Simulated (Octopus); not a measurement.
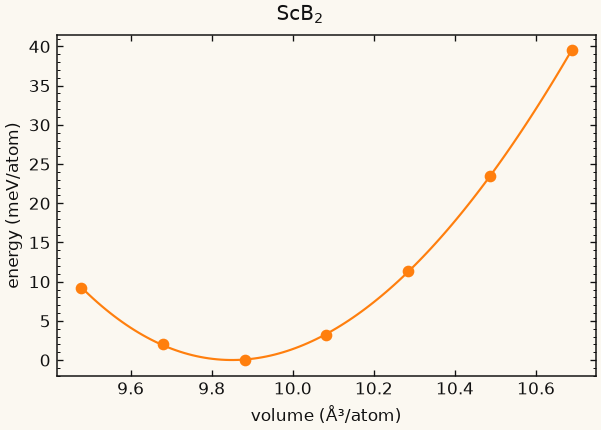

The picture above shows the energy against volume for ScB₂, space group P6/mmm (No. 191).

Cell as given: a = 3.150 Å, b = 3.150 Å, c = 3.520 Å, α = 90.00°, β = 90.00°, γ = 120.00°; 3 atoms.

Computed with Octopus 16.4: DFT on a real-space grid with pseudopotentials, no spin polarisation; energies at scaled volumes of the given cell, shape and fractions fixed, counted from the fit's minimum, third-order Birch-Murnaghan fit. Level: PBEsol.

- k mesh: 10×10×8
- occupations: Fermi–Dirac
- smearing width: 0.05 eV
- potentials: pseudodojo_pbesol
- program settings: grid points 25,25,28

**How stiff is the solid, and where is its volume at rest?**

A third-order Birch–Murnaghan fit gives V0 = 9.85 Å³/atom, B0 = 200 GPa and B′ = 3.4.

Limits of the calculation: shape and atomic fractions are frozen while scaling, which makes layered, chain and framework solids too stiff.

Time and hardware: 8 timed runs behind this (PBEsol equation of state; inputs of 3 atoms) took 4.8 to 37 min of wall time each (median 5.2 min), on one thread of Intel Xeon 6975P-C (Granite Rapids). The hosts were shared, so the times are rough.
